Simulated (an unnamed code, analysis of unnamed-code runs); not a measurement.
# A hop of H in LiTaF6 (R-3), charge +1, part 5 of 5

How high is the barrier when H changes place in LiTaF6 (R-3)? The case: H turning about F, charge +1, in a cell of 64 host atoms with 1 H put in.

unnamed code; plane-wave PAW DFT, PBEsol; nudged elastic band between two relaxed defect structures at fixed charge in a uniform background.

So far, barrier forward (eV): step 4 (nudged elastic band, charge +1, PBEsol) 0.375; step 6 (barrier from single points, PBEsol, denser k-mesh) 0.376; step 8 (barrier from single points, LDA, LDA PBEsol, analysis of unnamed-code runs) 0.475; step 10 (barrier from single points, r2SCAN) 0.293.

## 11. Single point at the top of the path, PBEsol

A single point at the top of the band gives the levels near the gap and the populations there.

This step: plane-wave PAW DFT, PBEsol; single point of a defect supercell on a structure of the PBEsol path.

qp1.top.probe/input.yaml reads:

```yaml
crystal:
  lattice:
    - [5.56337654, 3.21201698, 9.09339948]
    - [-5.56337654, 3.21201698, 9.09339948]
    - [0.0, -6.42403385, 9.09339952]
  atoms:
    - { symbol: Li, position: [0.2493762, 0.24489235, 0.25094482] }
    - { symbol: Ta, position: [-0.00449374, 0.00207675, 0.00455059] }
[... 10 atom lines left out ...]
    - { symbol: F, position: [0.39377133, 0.37660454, 0.617872] }
[... 5 atom lines left out ...]
    - { symbol: F, position: [0.3673477, 0.6328239, 0.40552041] }
[... 5 atom lines left out ...]
    - { symbol: Li, position: [0.19773537, 0.77330272, 0.77162207] }
[... 1 atom line left out ...]
    - { symbol: F, position: [0.38208148, 0.62905768, 0.8681761] }
[... 1 atom line left out ...]
    - { symbol: F, position: [0.40491727, 0.84306198, 0.60963097] }
[... 1 atom line left out ...]
    - { symbol: F, position: [0.39808205, 0.59426595, 0.65389544] }
[... 4 atom lines left out ...]
    - { symbol: F, position: [0.62362768, 0.40072378, 0.34148029] }
[... 7 atom lines left out ...]
    - { symbol: F, position: [0.61373295, 0.38937697, 0.86093099] }
[... 1 atom line left out ...]
    - { symbol: F, position: [0.64381488, 0.36758373, 0.5979166] }
[... 9 atom lines left out ...]
    - { symbol: F, position: [0.60981455, 0.63065968, 0.3968533] }
[... 1 atom line left out ...]
    - { symbol: Ta, position: [0.51878291, 0.48887225, 0.48350541] }
[... 6 atom lines left out ...]
    - { symbol: H, position: [0.43629655, 0.63847498, 0.67808761] }
total_charge: 1
basis:
  ecutwfc: 420
  xc_grid: 2
hamiltonian:
  xc: pbesol
kpoints:
  mp_grid: { grid: [1, 1, 1], shift: [0.25, 0.25, 0.25] }
scf:
  occupations: { method: fixed }
  max_iter: 120
output:
  forces: true
  eigenvalues: true
  eigenstates: { localisation: true }
  populations: true
  write_density: true
  write_potential: true
  volumetric_format: npy
  elf: true
checkpoint:
  write: "../qp1.top.probe.run"
  compress: false
  write_wavefunctions: false
  write_every: 100000
```

Command:

```sh
> dft run input.yaml --threads 4 --pin off --max-ram 7536MiB --backend cpu --events-out ev --progress --plain --runs-dir out
```

Numbers of over 12 decimals in the logs are rounded to 6 here.

Log:

```text
[...]
Crystal: 65 atoms, lattice volume = 974.976 Å³
Basis set: ecut = 420 eV, 19063 PW (Γ), exchange–correlation on 150×150×150 points (8 copies of the dense FFT grid, shifted against one another)
Bands: 297, of which v1, the nominal top of the filled ones, is band 232 counted from 1 (231 counted from 0)
Symmetry: 1 space group operations
[...]
k-points: 1
[...]
SCF iter   1: F=—  HF=-118589.007327 eV  |F-HF|=—  |Δ(HF+E_count)|=         —  Δρ=7.87e-3  dr2=5.94e-1  ethr=1.77e-3  ⟨swp⟩=5.0  Hψ=962  notcnv=0  defer=60
[...]
SCF iter   9: F=-118588.874362 eV  HF=-118588.874362 eV  |F-HF|=5.03e-8  |Δ(HF+E_count)|=   2.86e-7  Δρ=2.78e-6  dr2=6.50e-8  ethr=2.16e-11  ⟨swp⟩=15.0  Hψ=2544  notcnv=0
SCF 1 converged in 9 iterations: F = -118588.874362 eV  dr2 = 6.50e-8
[...]
SCF converged after 9 iterations
Free energy (F): -118588.874362 eV
[...]
atom  31  F     -0.00033339    -0.00051730    -0.00128018
  [... 14 atoms left out ...]
  atom  46  F      0.00007985    -0.00003931     0.00005456
  [... 9 atoms left out ...]
  atom  56  F     -0.00013754    -0.00026556     0.00014040
  [... 1 atom left out ...]
  atom  58  Ta     0.00043224     0.00060297    -0.00086192
  [... 6 atoms left out ...]
  atom  65  H      0.00048348     0.00065577     0.00175499
  max |Σ_I F_I| component: 2.77e-5 eV/Å
--- Band table (eV) ---
[...]
--- Löwdin populations: 65 sites ---
  site symbol       q [e]
     0     Li      2.2381
     1     Ta     10.9033
  [... 10 atoms left out ...]
    12      F      7.3841
  [... 5 atoms left out ...]
    18      F      7.3879
  [... 5 atoms left out ...]
    24     Li      2.2185
  [... 1 atom left out ...]
    26      F      7.4553
  [... 1 atom left out ...]
    28      F      7.4537
  [... 1 atom left out ...]
    30      F      7.3568
  [... 14 atoms left out ...]
    45      F      7.3986
  [... 9 atoms left out ...]
    55      F      7.3988
  [... 1 atom left out ...]
    57     Ta     10.8994
  [... 6 atoms left out ...]
    64      H      0.5094
  spilling = 0.003824 (of n_electrons = 464.000000)
[key lines of the parts left out:]
Fermi energy:    -0.770976 eV
```

Run time: 25 s. Hardware: 4 threads of Arm Neoverse V1, shared host; peak memory 1.7 GiB; 94 s of CPU time.

Read from the output:

```yaml
free_energy: -118588.8744 eV
```

States next to the filling edge at the first k-point, on the run's own zero (eigenstates.tsv). The participation number counts the atoms that a state is spread over, of 65; bands count from 0.

```
spin  band  energy (eV)  occupation  participation  largest share on  share
both   226       -0.943        2.00           13.9               F63   0.12
both   227       -0.934        2.00           18.4               F63   0.09
both   228       -0.913        2.00           17.1               F61   0.08
both   229       -0.897        2.00           12.3               F51   0.10
both   230       -0.783        2.00           15.7               F60   0.08
both   231       -0.771        2.00           16.2               F60   0.08
both   232        4.797        0.00            2.5              Ta58   0.61
both   233        4.861        0.00            2.5              Ta58   0.61
both   234        5.042        0.00            2.5              Ta58   0.60
both   235        5.412        0.00            5.4              Ta50   0.31
both   236        5.433        0.00            3.7               Ta2   0.50
```

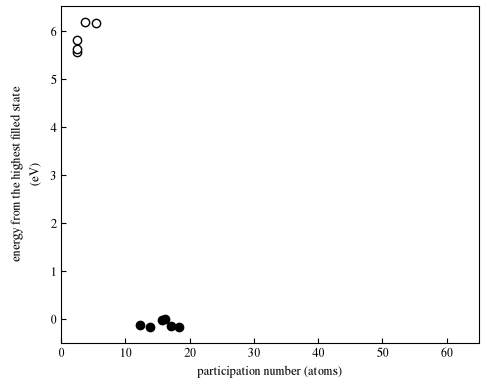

States next to the filling edge at the first k-point: energy against spread. Filled marks are occupied, open marks empty.

Under PBEsol at one point at (¼, ¼, ¼), the highest filled state is spread over 16 of 65 atoms, and the lowest empty one, 5.57 eV above it, is spread over 2 of 65 atoms.

Löwdin populations of the atoms near the centre, and their excess over far atoms of the same element, which can also hold differences between inequivalent host sites (the log counts sites from 0):

```
atom  distance from the centre (Å)  electrons  excess
 F31                          0.77      7.357  -0.076
 H65                          1.39      0.509       -
Ta58                          1.54     10.899  -0.008
 F46                          2.03      7.399  -0.034
 F56                          2.07      7.399  -0.034
 F13                          2.38      7.384  -0.049
 F19                          2.51      7.388  -0.045
 F29                          2.98      7.454   0.021
```

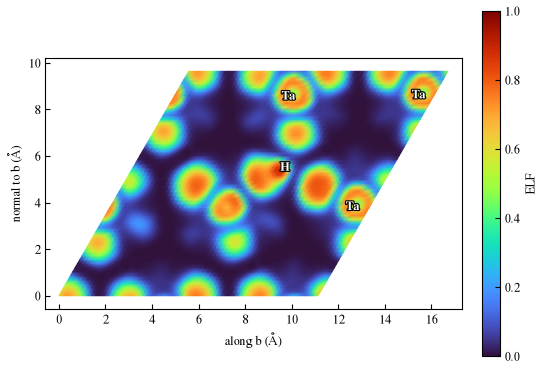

ELF in the bc plane at fractional x = 0.466, through the centre, with atoms of Ta and H within 0.45 Å of it. It is the smooth field of the valence electrons, not physical close to the nuclei.

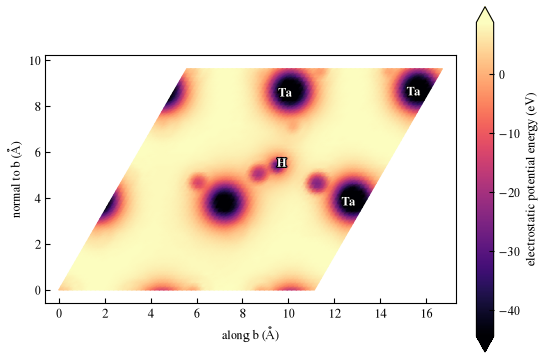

Electrostatic potential energy in the bc plane at fractional x = 0.466, through the centre, with atoms of Ta and H within 0.45 Å of it. With pseudopotentials it is smooth inside the atoms' cores, unlike the true potential.

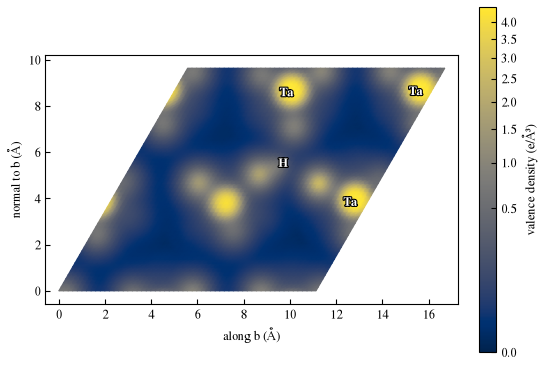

Valence density in the bc plane at fractional x = 0.466, through the centre, with atoms of Ta and H within 0.45 Å of it. It is the smooth field of the valence electrons, not physical close to the nuclei. The colour scale is stretched toward low values.

The distance between the highest filled and the lowest empty level goes from 5.70 eV at the start to 5.57 eV at the top.

## 12. Summary of results

```
barrier forward                                   : 0.38 eV (in doubt, see below)
barrier backward                                  : 0.47 eV
end less start                                    : -0.10 eV
hop length                                        : 2.37 Å
band iterations, as the log counts them           : 22
barrier from single points, PBEsol, denser k-mesh : 0.38 eV (in doubt, see below)
barrier from single points, LDA                   : 0.48 eV (in doubt, see below)
barrier from single points, r2SCAN                : 0.29 eV (in doubt, see below)
```

The top of the band lies 0.38 eV above the start and 0.47 eV above the end. The path has 2 maxima, and only the highest was climbed. In the end relaxations the farther half of the atoms moved by 0.14 Å r.m.s. or more, so the host itself may distort at this sampling, and part of the barrier may belong to that. For hydrogen, zero-point energy and tunnelling change the rate much, so no rate follows from this barrier alone. At the top H65 stands 0.98 Å from its nearest F, 0.14 Å closer than at the start. Across functionals on this path (PBEsol 0.375, LDA 0.475 and r2SCAN 0.293 eV) the forward values spread by 0.182 eV. The order of the top as a saddle was not checked for all atoms, so a bent path could be lower. No image-charge correction is applied; it largely cancels along a path if the charge stays localised alike. What this leaves open: one k-point off the zone centre stands for the whole zone; spin–orbit coupling, which can matter with heavy atoms, is left out.

[Logs are printed without paths, hosts, clocks, repeated set-up lines and the standing remarks that a program may print on its own settings, such as how far it seeks lower states.]

[Hosts, paths, dates, database ids (printed as entryN), source tags and the programs' standing remarks are cut or masked in the printed files.]
